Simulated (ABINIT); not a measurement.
System: Ti₃S₂, space group R32 (No. 155).

Input of the run:
```
# Datasets: one volume each
ndtset 7
scalecart1 3*0.9795861087
scalecart2 3*0.9864848297
scalecart3 3*0.9932883884
scalecart4 3*1.0000000000
scalecart5 3*1.0066227096
scalecart6 3*1.0131594038
scalecart7 3*1.0196128224

# Pseudopotentials
pp_dirpath "./"
pseudos "Ti.upf, S.upf"

# Structure
acell 4.5051994948 4.5051994948 4.5051994948 Angstrom
rprim
     0.6022183762     0.3476909416     0.7186404084
    -0.6022183762     0.3476909416     0.7186404084
     0.0000000000    -0.6953818832     0.7186404084
ntypat 2
znucl 22 16
natom 5
typat 1 1 1 2 2
xred
     0.0000000000     0.3356550000     0.6643450000
     0.6643450000     0.0000000000     0.3356550000
     0.3356550000     0.6643450000     0.0000000000
     0.1678390000     0.1678390000     0.1678390000
     0.8321610000     0.8321610000     0.8321610000

# Plane-wave basis
ecut 42.0

# k points
kptopt 1
ngkpt 6 6 6
nshiftk 1
shiftk 0.0 0.0 0.0

# Exchange and correlation
ixc -116133

# Bands and occupations
nband 29
occopt 3
tsmear 0.05 eV

# SCF cycle
nstep 100
tolvrs 1.0e-10

# Output
iomode 3
prtwf 0
prtden 0
prteig 0
prtebands 0
enunit 2
prtvol 2
```

Launched with:
```bash
mpirun --bind-to none -np 4 abinit run.abi > log 2>&1
```

Method: plane-wave DFT, no spin polarisation; energies at scaled volumes of the given cell, shape and fractions fixed, counted from the fit's minimum, third-order Birch-Murnaghan fit (ABINIT 10.8.3). Level: PBEsol.

- k mesh: 6×6×6
- occupations: Fermi–Dirac
- smearing width: 0.05 eV
- potentials: PseudoDojo NC SR PBEsol v0.4.1 standard
- wave cutoff: 1143 eV

Predict the energy and pressure against volume. The volume takes the values 15.52, 15.85, 16.18, 16.51, 16.84, 17.17, 17.50 Å³/atom.

A third-order Birch–Murnaghan fit gives V0 = 15.95 Å³/atom, B0 = 140 GPa and B′ = 4.4. The energy is 5.33 meV/atom at volume 15.52 Å³/atom and 55.74 meV/atom at 17.50 Å³/atom; the lowest computed point is at volume 15.85 Å³/atom (0.28 meV/atom). The pressure falls from 4.05 GPa at volume 15.52 Å³/atom to −10.61 GPa at 17.50 Å³/atom, and changes sign near 15.95 Å³/atom.

```tsv
volume (Å³/atom)	energy (meV/atom)	pressure (GPa)
15.52	5.33	4.05
15.85	0.28	0.89
16.18	1.41	-1.95
16.51	8.07	-4.49
16.84	19.69	-6.76
17.17	35.74	-8.79
17.50	55.74	-10.61
```

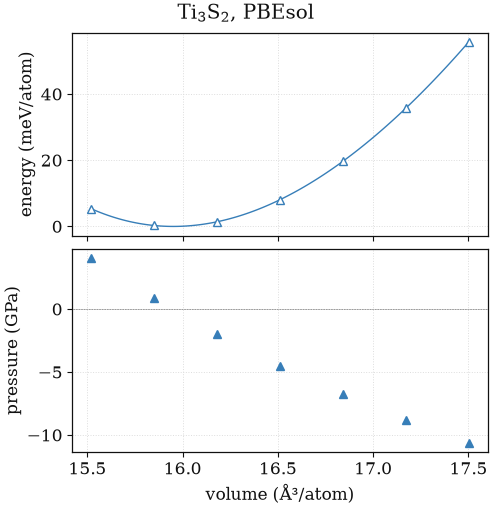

Note: pressures at fixed basis lie under the slope of the energies; shape and atomic fractions are frozen while scaling, which makes layered, chain and framework solids too stiff.

Time and hardware: the PBEsol equation of state behind this (5 atoms in its input) took 22 min of wall time on 4 MPI ranks of Arm Neoverse V1. The host was shared with other jobs, which can slow a run.
